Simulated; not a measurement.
# C₂H₅BSe: single points with varied inputs

Aim: run C₂H₅BSe under a spread of inputs, and see what each costs and gives.

Program: an electronic-structure code, Gaussian basis. Level of theory: the settings change from run to run. These are calculated values, not measurements.

## 1. The geometry

The structure was relaxed beforehand with PBE0-D4 in a triple-zeta def2 set.

9 atoms, charge 0, spin multiplicity 1.

Atoms are counted from 1 here; the program's logs count them from 0.

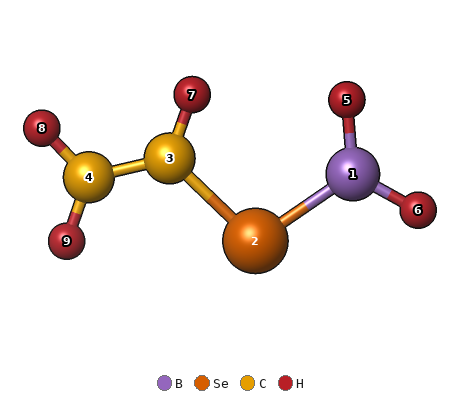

The geometry (boron purple, selenium orange, carbon amber, hydrogen red); atoms are numbered from 1 in the order of the file.

## 2. CCSD/def2-mTZVP

Set apart from the defaults: charge +1, multiplicity 2, atoms shaken by 0.03 Å.

Contents of in.yaml:

```yaml
crystal:
  periodic: [false, false, false]
  atoms:
    - {symbol: B, position_ang: [0.143253, 2.107685, -0.740976]}
    - {symbol: Se, position_ang: [-0.125698, 0.295798, -1.253050]}
    - {symbol: C, position_ang: [-0.050807, -0.662409, 0.366395]}
    - {symbol: C, position_ang: [-0.230348, -1.926883, 0.455153]}
    - {symbol: H, position_ang: [0.363956, 2.315264, 0.450833]}
    - {symbol: H, position_ang: [0.158868, 2.895095, -1.563488]}
    - {symbol: H, position_ang: [0.178058, -0.011411, 1.229606]}
    - {symbol: H, position_ang: [-0.057264, -2.418310, 1.435760]}
    - {symbol: H, position_ang: [-0.418716, -2.594422, -0.413915]}
basis:
  gaussian: {orbitals: def2-mTZVP}
total_charge: 1
magnetization: {spin_polarized: true, initial_magnetization: 1}
hamiltonian: {xc: {name: HF}}
correlation: {method: ccsd}
```

The run is started by

```
$ dft run in.yaml --threads 2 --pin off --events-out ev --progress --plain --max-ram 4352MiB
```

The log of the run, shortened:

```text
Functional definition: HF
  name "HF"
  cite "Fock, Z. Phys. 61, 126 (1930) doi:10.1007/BF01340294"
  parent pbe
[...]
1032 factors; integrals over basis functions are off by at most 1.1e-3 eV
[...]
mean field -68106.50574458 eV, -2502.8679218656 hartree, gradient 2.3e-6 eV, S^2 0.838853; 2 other end points of the search recorded, 0 dependent functions left out
determinant -68106.50574458 eV, -2502.8679218656 hartree, with singles and doubles -68121.87754029 eV, -2503.4328249386 hartree
determinant -68104.70017142 eV, -2502.8015682760 hartree, with singles and doubles -68120.32504733 eV, -2503.3757718748 hartree
12 core orbitals not correlated: weight in the atoms' cores, before any rotation towards them, 1.000 or more for the frozen orbitals, at most 0.000 for the correlated occupied ones
reference -68106.50574458 eV, -2502.8679218656 hartree; 16, 15 occupied and 80, 81 virtual orbitals, 1032 factors
second order -14.23412350 eV of doubles, -0.00000000 eV of singles
cycle   1  -15.37100720 eV  change    7.9e-4 eV  update   1.5e-3
[...]
cycle   9  -15.37130986 eV  change   -2.5e-6 eV  update   1.5e-5
Total energy: -68121.87705444 eV, -2503.4328070838 hartree
```

Run time: 43 s. Hardware: 2 threads of Arm Neoverse V2, shared host; peak memory 1.1 GiB.

⟨S²⟩ 0.839, T1 0.020.

## 3. PBE-QIDH/def2-mTZVP

Set apart from the defaults: atoms shaken by 0.15 Å.

Contents of in.yaml:

```yaml
crystal:
  periodic: [false, false, false]
  atoms:
    - {symbol: B, position_ang: [0.208777, 2.071850, -0.851934]}
    - {symbol: Se, position_ang: [-0.114662, 0.078963, -1.348435]}
    - {symbol: C, position_ang: [-0.473173, -0.692311, 0.245329]}
    - {symbol: C, position_ang: [-0.353733, -2.250558, 0.485312]}
    - {symbol: H, position_ang: [0.141941, 2.206996, 0.515805]}
    - {symbol: H, position_ang: [0.133439, 3.039198, -1.540878]}
    - {symbol: H, position_ang: [0.103118, 0.141001, 1.201332]}
    - {symbol: H, position_ang: [-0.143138, -2.563984, 1.331324]}
    - {symbol: H, position_ang: [-0.281793, -2.496232, -0.447334]}
basis:
  gaussian: {orbitals: def2-mTZVP}
hamiltonian: {xc: {name: PBE-QIDH}}
```

Launched as before.

The log of the run, shortened:

```text
Functional definition: PBE-QIDH
  name "PBE-QIDH"
  cite "Brémond, Sancho-García, Pérez-Jiménez & Adamo, J. Chem. Phys. 141, 031101 (2014) doi:10.1063/1.4890314"
  cite "Perdew, Burke & Ernzerhof, Phys. Rev. Lett. 77, 3865 (1996) doi:10.1103/PhysRevLett.77.3865"
[...]
1032 factors; integrals over basis functions are off by at most 1.1e-3 eV
[...]
mean field -68148.39963213 eV, -2504.4074938365 hartree, gradient 7.7e-6 eV, S^2 0.000000; 0 other end points of the search recorded, 0 dependent functions left out; unrestricted orbitals would lower it
12 core orbitals not correlated: weight in the atoms' cores, before any rotation towards them, 1.000 or more for the frozen orbitals, at most 0.000 for the correlated occupied ones
reference -68148.39964529 eV, -2504.4074943201 hartree; 16, 16 occupied and 80, 80 virtual orbitals, 1032 factors
second order -18.41079900 eV of doubles, -0.00000000 eV of singles
Total energy: -68154.53657829 eV, -2504.6330224480 hartree
```

Wall time 2.8 s (2 threads of Arm Neoverse V2, shared host).

## 4. PBE0/def2-SVPD

Contents of in.yaml:

```yaml
crystal:
  periodic: [false, false, false]
  atoms:
    - {symbol: B, position_ang: [0.188942, 2.068726, -0.728498]}
    - {symbol: Se, position_ang: [-0.125046, 0.288504, -1.276447]}
    - {symbol: C, position_ang: [-0.021116, -0.640185, 0.378599]}
    - {symbol: C, position_ang: [-0.187624, -1.949275, 0.477804]}
    - {symbol: H, position_ang: [0.381059, 2.314551, 0.421873]}
    - {symbol: H, position_ang: [0.181020, 2.895758, -1.584868]}
    - {symbol: H, position_ang: [0.186063, -0.009023, 1.235891]}
    - {symbol: H, position_ang: [-0.120160, -2.440599, 1.442015]}
    - {symbol: H, position_ang: [-0.394739, -2.574856, -0.383470]}
basis:
  gaussian: {orbitals: def2-SVPD}
hamiltonian: {xc: {name: PBE0}}
```

Launched as before.

The log of the run:

```text
Functional definition: PBE0
  name "PBE0"
  cite "Adamo & Barone, J. Chem. Phys. 110, 6158 (1999) doi:10.1063/1.478522"
  cite "Perdew, Burke & Ernzerhof, Phys. Rev. Lett. 77, 3865 (1996) doi:10.1103/PhysRevLett.77.3865"
  parent pbe
  parameter a = 0.25
  parameter kappa = 0.804
  parameter beta = 0.06672455060314922
  exchange = (1 - a)*pbe_x(kappa = kappa, mu = beta*pi^2/3) + a*exact_x
  correlation = pbe_c(beta = beta)
1291 factors; their error is unknown
mean field evaluation 1: about -68154.6984 eV, gradient 4.2e1 eV
mean field evaluation 2: about -68152.7830 eV, gradient 4.9e1 eV
mean field evaluation 4: about -68159.3198 eV, gradient 1.9e0 eV
mean field evaluation 8: about -68159.3278 eV, gradient 3.0e-2 eV
mean field -68159.48881941 eV, -2504.8150139524 hartree, gradient 8.8e-5 eV, S^2 0.000000; 0 other end points of the search recorded, 0 dependent functions left out
reference -68159.48886055 eV, -2504.8150154643 hartree; 28, 28 occupied and 113, 113 virtual orbitals, 1291 factors
Total energy: -68159.48886055 eV, -2504.8150154643 hartree
```

It took 2.4 s on 2 threads of Arm Neoverse V2, shared host.

## 5. r2SCAN0/cc-pVTZ

This run has charge -1, multiplicity 2, restricted open-shell orbitals.

Changes to in.yaml since step 4:

```diff
@@ -13,3 +13,6 @@
 basis:
-  gaussian: {orbitals: def2-SVPD}
-hamiltonian: {xc: {name: PBE0}}
+  gaussian: {orbitals: cc-pVTZ}
+total_charge: -1
+magnetization: {spin_polarized: false, initial_magnetization: 1}
+hamiltonian: {xc: {name: r2SCAN0}}
+output: {forces: true}
```

Launched as before.

The log of the run, shortened:

```text
Functional definition: r2SCAN0
  name "r2SCAN0"
  cite "Bursch, Neugebauer, Ehlert & Grimme, J. Chem. Phys. 156, 134105 (2022) doi:10.1063/5.0086040"
  cite "Furness, Kaplan, Ning, Perdew & Sun, J. Phys. Chem. Lett. 11, 8208 (2020) doi:10.1021/acs.jpclett.0c02405"
  cite "Furness, Kaplan, Ning, Perdew & Sun, J. Phys. Chem. Lett. 11, 9248 (2020) doi:10.1021/acs.jpclett.0c03077"
  parent r2scan
[...]
1277 factors; their error is unknown
[...]
mean field -68180.11663686 eV, -2505.5730722615 hartree, gradient 9.7e-6 eV, S^2 0.750000; 2 other end points of the search recorded, 0 dependent functions left out
[...]
reference -68180.11664749 eV, -2505.5730726525 hartree; 29, 28 occupied and 174, 175 virtual orbitals, 1277 factors
Total energy: -68180.11664749 eV, -2505.5730726525 hartree
Atom 0 at     0.188942     2.068726    -0.728498 Å, force     0.293988     1.809091     0.375028 eV/Å
Atom 1 at    -0.125046     0.288504    -1.276447 Å, force    -0.200515    -1.717121     0.206171 eV/Å
Atom 2 at    -0.021116    -0.640185     0.378599 Å, force    -0.057787     0.559067    -0.970697 eV/Å
Atom 3 at    -0.187624    -1.949275     0.477804 Å, force    -0.044159    -0.797062     0.470302 eV/Å
Atom 4 at     0.381059     2.314551     0.421873 Å, force     0.020850    -0.012092     0.163918 eV/Å
Atom 5 at     0.181020     2.895758    -1.584868 Å, force    -0.005370     0.108566    -0.148164 eV/Å
Atom 6 at     0.186063    -0.009023     1.235891 Å, force    -0.027335    -0.060395    -0.129361 eV/Å
Atom 7 at    -0.120160    -2.440599     1.442015 Å, force    -0.012656    -0.008605    -0.089352 eV/Å
Atom 8 at    -0.394739    -2.574856    -0.383470 Å, force     0.032984     0.118553     0.122156 eV/Å
Dipole moment:    -0.136998    -1.058164     0.034582 e Å
```

It took 24 s on 2 threads of Arm Neoverse V2, shared host; peak memory 0.7 GiB.

Largest force 1.871 eV/Å.

## 6. LC-wPBE/pcseg-2

Set apart from the defaults: unrestricted orbitals.

Changes to in.yaml since step 5:

```diff
@@ -13,6 +13,5 @@
 basis:
-  gaussian: {orbitals: cc-pVTZ}
-total_charge: -1
-magnetization: {spin_polarized: false, initial_magnetization: 1}
-hamiltonian: {xc: {name: r2SCAN0}}
+  gaussian: {orbitals: pcseg-2}
+magnetization: {spin_polarized: true, initial_magnetization: 0}
+hamiltonian: {xc: {name: LC-wPBE}}
 output: {forces: true}
```

Same command.

The log of the run, shortened:

```text
Functional definition: LC-wPBE
  name "LC-wPBE"
  cite "Vydrov & Scuseria, J. Chem. Phys. 125, 234109 (2006) doi:10.1063/1.2409292"
  cite "Heyd & Scuseria, J. Chem. Phys. 120, 7274 (2004) doi:10.1063/1.1668634"
  cite "Ernzerhof & Perdew, J. Chem. Phys. 109, 3313 (1998) doi:10.1063/1.476928"
  cite "Perdew, Burke & Ernzerhof, Phys. Rev. Lett. 77, 3865 (1996) doi:10.1103/PhysRevLett.77.3865"
  parent pbe
[...]
1128 factors; their error is unknown
356 factors; integrals over basis functions are off by at most 6.0e-5 eV
[...]
mean field -68171.95862019 eV, -2505.2732706787 hartree, gradient 8.3e-5 eV, S^2 0.000000; 0 other end points of the search recorded, 0 dependent functions left out
[...]
reference -68171.95862020 eV, -2505.2732706790 hartree; 28, 28 occupied and 175, 175 virtual orbitals, 1128 factors
Total energy: -68171.95862020 eV, -2505.2732706790 hartree
Atom 0 at     0.188942     2.068726    -0.728498 Å, force    -0.036518    -0.212072    -0.058808 eV/Å
Atom 1 at    -0.125046     0.288504    -1.276447 Å, force     0.041536     0.129466     0.179578 eV/Å
Atom 2 at    -0.021116    -0.640185     0.378599 Å, force    -0.046322    -0.257145    -0.077586 eV/Å
Atom 3 at    -0.187624    -1.949275     0.477804 Å, force     0.048803     0.352457     0.002959 eV/Å
Atom 4 at     0.381059     2.314551     0.421873 Å, force    -0.008382     0.006031    -0.066537 eV/Å
Atom 5 at     0.181020     2.895758    -1.584868 Å, force     0.005599    -0.020115     0.057613 eV/Å
Atom 6 at     0.186063    -0.009023     1.235891 Å, force    -0.012868    -0.074422    -0.017509 eV/Å
Atom 7 at    -0.120160    -2.440599     1.442015 Å, force    -0.002111     0.031629    -0.047502 eV/Å
Atom 8 at    -0.394739    -2.574856    -0.383470 Å, force     0.010264     0.044169     0.027792 eV/Å
Dipole moment:     0.007066    -0.144311     0.192099 e Å
```

It took 8 s on 2 threads of Arm Neoverse V2, shared host; peak memory 0.38 GiB.

Largest force 0.356 eV/Å, dipole 1.15 D, ⟨S²⟩ 0.000.

## 7. CCSD/6-31G*

Set apart from the defaults: finite nuclei.

Changes to in.yaml since step 6:

```diff
@@ -13,5 +13,4 @@
 basis:
-  gaussian: {orbitals: pcseg-2}
-magnetization: {spin_polarized: true, initial_magnetization: 0}
-hamiltonian: {xc: {name: LC-wPBE}}
-output: {forces: true}
+  gaussian: {orbitals: "6-31G*", nuclear_model: gaussian}
+hamiltonian: {xc: {name: HF}}
+correlation: {method: ccsd}
```

Same command.

The log of the run, shortened:

```text
Functional definition: HF
  name "HF"
  cite "Fock, Z. Phys. 61, 126 (1930) doi:10.1007/BF01340294"
  parent pbe
[...]
916 factors; integrals over basis functions are off by at most 1.5e-3 eV
[...]
mean field -68105.64088536 eV, -2502.8361388757 hartree, gradient 7.8e-6 eV, S^2 0.000000; 0 other end points of the search recorded, 0 dependent functions left out; unrestricted orbitals would lower it
12 core orbitals not correlated: weight in the atoms' cores, before any rotation towards them, 1.000 or more for the frozen orbitals, at most 0.000 for the correlated occupied ones
reference -68105.64088536 eV, -2502.8361388757 hartree; 16, 16 occupied and 62, 62 virtual orbitals, 916 factors
second order -16.20544867 eV of doubles, -0.00000000 eV of singles
cycle   1  -16.44390017 eV  change   -2.4e-1 eV  update   1.0e-1
[...]
cycle   9  -17.05664865 eV  change   -3.7e-6 eV  update   3.9e-5
Total energy: -68122.69753401 eV, -2503.4629591521 hartree
```

Run time: 3.3 s. Hardware: 2 threads of Arm Neoverse V2, shared host.

T1 0.014.

## 8. PBE-QIDH/def2-TZVP

Changes to in.yaml since step 7:

```diff
@@ -13,4 +13,4 @@
 basis:
-  gaussian: {orbitals: "6-31G*", nuclear_model: gaussian}
-hamiltonian: {xc: {name: HF}}
-correlation: {method: ccsd}
+  gaussian: {orbitals: def2-TZVP}
+hamiltonian: {xc: {name: PBE-QIDH}}
+output: {forces: true}
```

Launched as before.

The log of the run, shortened:

```text
Functional definition: PBE-QIDH
  name "PBE-QIDH"
  cite "Brémond, Sancho-García, Pérez-Jiménez & Adamo, J. Chem. Phys. 141, 031101 (2014) doi:10.1063/1.4890314"
  cite "Perdew, Burke & Ernzerhof, Phys. Rev. Lett. 77, 3865 (1996) doi:10.1103/PhysRevLett.77.3865"
[...]
1168 factors; integrals over basis functions are off by at most 1.2e-3 eV
[...]
mean field -68154.08241474 eV, -2504.6163322454 hartree, gradient 3.3e-6 eV, S^2 0.000000; 0 other end points of the search recorded, 0 dependent functions left out
12 core orbitals not correlated: weight in the atoms' cores, before any rotation towards them, 1.000 or more for the frozen orbitals, at most 0.000 for the correlated occupied ones
reference -68154.08242741 eV, -2504.6163327110 hartree; 16, 16 occupied and 143, 143 virtual orbitals, 1168 factors
second order -21.20231576 eV of doubles, -0.00000000 eV of singles
[...]
Total energy: -68161.14986600 eV, -2504.8760562886 hartree
Atom 0 at     0.188942     2.068726    -0.728498 Å, force    -0.000078    -0.011000     0.009964 eV/Å
Atom 1 at    -0.125046     0.288504    -1.276447 Å, force     0.018241    -0.035353     0.171428 eV/Å
Atom 2 at    -0.021116    -0.640185     0.378599 Å, force     0.014148     0.148827    -0.044665 eV/Å
Atom 3 at    -0.187624    -1.949275     0.477804 Å, force    -0.013258    -0.096630     0.001153 eV/Å
Atom 4 at     0.381059     2.314551     0.421873 Å, force    -0.016924    -0.024147    -0.099173 eV/Å
Atom 5 at     0.181020     2.895758    -1.584868 Å, force     0.001342    -0.073220     0.077902 eV/Å
Atom 6 at     0.186063    -0.009023     1.235891 Å, force    -0.027033    -0.097099    -0.095820 eV/Å
Atom 7 at    -0.120160    -2.440599     1.442015 Å, force    -0.005880     0.083889    -0.125687 eV/Å
Atom 8 at    -0.394739    -2.574856    -0.383470 Å, force     0.029442     0.104732     0.104898 eV/Å
Dipole moment:     0.003554    -0.166049     0.187868 e Å
```

Run time: 14 s. Hardware: 2 threads of Arm Neoverse V2, shared host; peak memory 0.55 GiB.

Largest force 0.176 eV/Å, dipole 1.20 D.

## 9. B3LYP5/aug-pcseg-2

This run has atoms shaken by 0.03 Å.

Contents of in.yaml:

```yaml
crystal:
  periodic: [false, false, false]
  atoms:
    - {symbol: B, position_ang: [0.185808, 2.013469, -0.705443]}
    - {symbol: Se, position_ang: [-0.098373, 0.283886, -1.290243]}
    - {symbol: C, position_ang: [-0.031967, -0.643357, 0.401902]}
    - {symbol: C, position_ang: [-0.184429, -1.926528, 0.518360]}
    - {symbol: H, position_ang: [0.409631, 2.301817, 0.437860]}
    - {symbol: H, position_ang: [0.179445, 2.922843, -1.558813]}
    - {symbol: H, position_ang: [0.185662, -0.007289, 1.221191]}
    - {symbol: H, position_ang: [-0.102381, -2.422000, 1.457236]}
    - {symbol: H, position_ang: [-0.388383, -2.624824, -0.372028]}
basis:
  gaussian: {orbitals: aug-pcseg-2}
hamiltonian: {xc: {name: B3LYP5}}
```

The command is unchanged.

The log of the run, shortened:

```text
Functional definition: B3LYP5
  name "B3LYP5"
  cite "Stephens, Devlin, Chabalowski & Frisch, J. Phys. Chem. 98, 11623 (1994) doi:10.1021/j100096a001"
  cite "Becke, Phys. Rev. A 38, 3098 (1988) doi:10.1103/PhysRevA.38.3098"
  cite "Lee, Yang & Parr, Phys. Rev. B 37, 785 (1988) doi:10.1103/PhysRevB.37.785"
  cite "Vosko, Wilk & Nusair, Can. J. Phys. 58, 1200 (1980) doi:10.1139/p80-159"
[...]
1361 factors; their error is unknown
[...]
mean field -68178.40749519 eV, -2505.5102624638 hartree, gradient 3.8e-5 eV, S^2 0.000000; 0 other end points of the search recorded, 0 dependent functions left out
reference -68178.40780078 eV, -2505.5102736941 hartree; 28, 28 occupied and 284, 284 virtual orbitals, 1361 factors
Total energy: -68178.40780078 eV, -2505.5102736941 hartree
```

Run time: 9 s. Hardware: 2 threads of Arm Neoverse V2, shared host; peak memory 0.69 GiB.

## 10. LC-wPBE/6-31G

Contents of in.yaml:

```yaml
crystal:
  periodic: [false, false, false]
  atoms:
    - {symbol: B, position_ang: [0.188942, 2.068726, -0.728498]}
    - {symbol: Se, position_ang: [-0.125046, 0.288504, -1.276447]}
    - {symbol: C, position_ang: [-0.021116, -0.640185, 0.378599]}
    - {symbol: C, position_ang: [-0.187624, -1.949275, 0.477804]}
    - {symbol: H, position_ang: [0.381059, 2.314551, 0.421873]}
    - {symbol: H, position_ang: [0.181020, 2.895758, -1.584868]}
    - {symbol: H, position_ang: [0.186063, -0.009023, 1.235891]}
    - {symbol: H, position_ang: [-0.120160, -2.440599, 1.442015]}
    - {symbol: H, position_ang: [-0.394739, -2.574856, -0.383470]}
basis:
  gaussian: {orbitals: 6-31G}
hamiltonian: {xc: {name: LC-wPBE}}
output: {forces: true}
```

Launched as before.

The log of the run, shortened:

```text
Functional definition: LC-wPBE
  name "LC-wPBE"
  cite "Vydrov & Scuseria, J. Chem. Phys. 125, 234109 (2006) doi:10.1063/1.2409292"
  cite "Heyd & Scuseria, J. Chem. Phys. 120, 7274 (2004) doi:10.1063/1.1668634"
  cite "Ernzerhof & Perdew, J. Chem. Phys. 109, 3313 (1998) doi:10.1063/1.476928"
  cite "Perdew, Burke & Ernzerhof, Phys. Rev. Lett. 77, 3865 (1996) doi:10.1103/PhysRevLett.77.3865"
  parent pbe
[...]
790 factors; integrals over basis functions are off by at most 3.1e-4 eV
298 factors; integrals over basis functions are off by at most 2.2e-5 eV
[...]
mean field -68158.76603497 eV, -2504.7884521142 hartree, gradient 3.3e-5 eV, S^2 0.000000; 0 other end points of the search recorded, 0 dependent functions left out
[...]
reference -68158.76603498 eV, -2504.7884521144 hartree; 28, 28 occupied and 38, 38 virtual orbitals, 790 factors
Total energy: -68158.76603498 eV, -2504.7884521144 hartree
Atom 0 at     0.188942     2.068726    -0.728498 Å, force     0.018095     0.147586    -0.009813 eV/Å
Atom 1 at    -0.125046     0.288504    -1.276447 Å, force    -0.047344     0.109062    -0.447918 eV/Å
Atom 2 at    -0.021116    -0.640185     0.378599 Å, force     0.031053    -0.063210     0.281946 eV/Å
Atom 3 at    -0.187624    -1.949275     0.477804 Å, force    -0.000643    -0.127362     0.123701 eV/Å
Atom 4 at     0.381059     2.314551     0.421873 Å, force    -0.002658     0.031170    -0.049509 eV/Å
Atom 5 at     0.181020     2.895758    -1.584868 Å, force     0.011616    -0.001258     0.082302 eV/Å
Atom 6 at     0.186063    -0.009023     1.235891 Å, force    -0.000140    -0.032390     0.031420 eV/Å
Atom 7 at    -0.120160    -2.440599     1.442015 Å, force    -0.007980    -0.047172    -0.012411 eV/Å
Atom 8 at    -0.394739    -2.574856    -0.383470 Å, force    -0.001998    -0.016426     0.000280 eV/Å
Dipole moment:     0.017212    -0.124540     0.246571 e Å
```

It took 1.8 s on 2 threads of Arm Neoverse V2, shared host.

Largest force 0.463 eV/Å, dipole 1.33 D.

## 11. The runs in one table

```tsv
level	charge	multiplicity	geometry	functions	energy (eV)	time
CCSD/def2-mTZVP	1	2	shaken	108	-68121.877	43 s
PBE-QIDH/def2-mTZVP	0	1	shaken	108	-68154.537	2.8 s
PBE0/def2-SVPD	0	1	relaxed	141	-68159.489	2.4 s
r2SCAN0/cc-pVTZ	-1	2	relaxed	203	-68180.117	24 s
LC-wPBE/pcseg-2	0	1	relaxed	203	-68171.959	8 s
CCSD/6-31G*	0	1	relaxed	90	-68122.698	3.3 s
PBE-QIDH/def2-TZVP	0	1	relaxed	171	-68161.150	14 s
B3LYP5/aug-pcseg-2	0	1	shaken	312	-68178.408	9 s
LC-wPBE/6-31G	0	1	relaxed	66	-68158.766	1.8 s
```

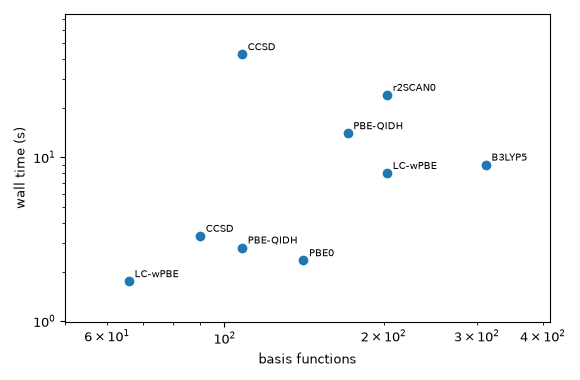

Wall time against the number of basis functions (shared host).

## 12. Summary of results

| quantity | value |
| --- | --- |
| runs | 9 |
| quickest | LC-wPBE/6-31G, 1.8 s |
| slowest | CCSD/def2-mTZVP, 43 s |
| spread of total energies, same state and geometry | 49.3 eV |
| dipole, same state and geometry | 1.15 to 1.33 D |

In words: Run time spans a factor of 24, from LC-wPBE/6-31G to CCSD/def2-mTZVP. The jobs differ in tasks and options as well as level. The totals spread over 49 eV; they can't be compared across methods or bases. At the PBE0-D4/def2-TZVP geometry and in the same state, runs without warnings or point charges leave forces up to 0.46 eV/Å (LC-wPBE/6-31G). At that geometry and state the dipole changes by 15 % between the lowest and highest value.
